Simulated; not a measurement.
# Phonon dispersion of KCl

Sylvite (KCl, space group Fm3̄m, No. 225), with a = 6.382 Å. Frequencies computed with PBE from force constants that density-functional perturbation theory gave on 4 × 4 × 4 wavevectors, at the computed lattice constants. The density of states beside it is slightly smoothed.

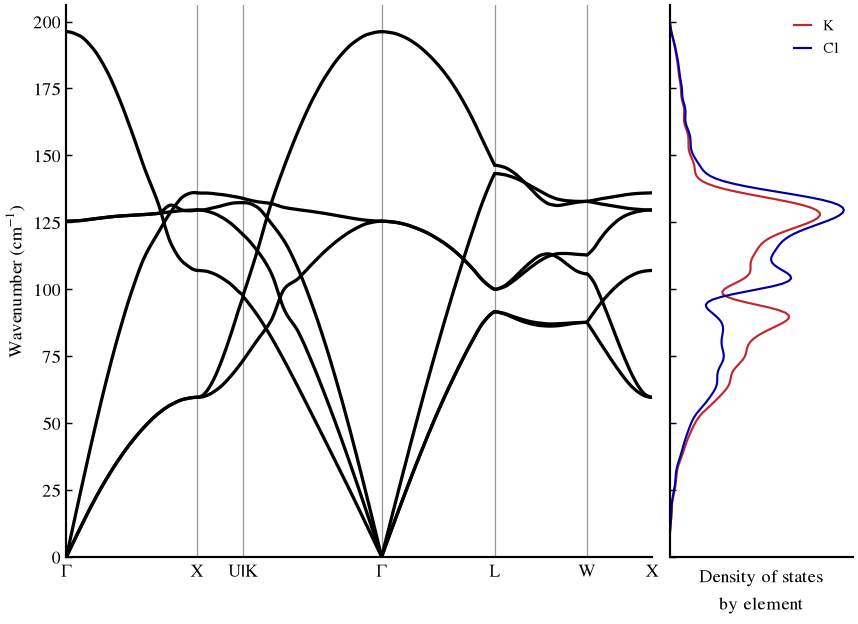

Six branches are drawn, three for each of the two atoms of the primitive cell. The top of the dispersion is 196 cm⁻¹, reached at Γ. Along Γ–X, for example, the two lowest branches coincide: they are the transverse acoustic pair, which reaches 59.6 cm⁻¹ at X. With these modes the heat capacity at 300 K is 98 % of the Dulong–Petit value. The LO–TO splitting is included. It puts the highest mode at Γ, approached from X, at 196 cm⁻¹; without it all modes there would lie at 125 cm⁻¹ or below.

Cost of the run (DFPT phonons, PBE, KCl, 2 atoms, k-mesh 8×8×8, cutoff 420 eV, q-mesh 4×4×4): 74 s of wall time on 4 threads of Arm Neoverse V1, shared host.
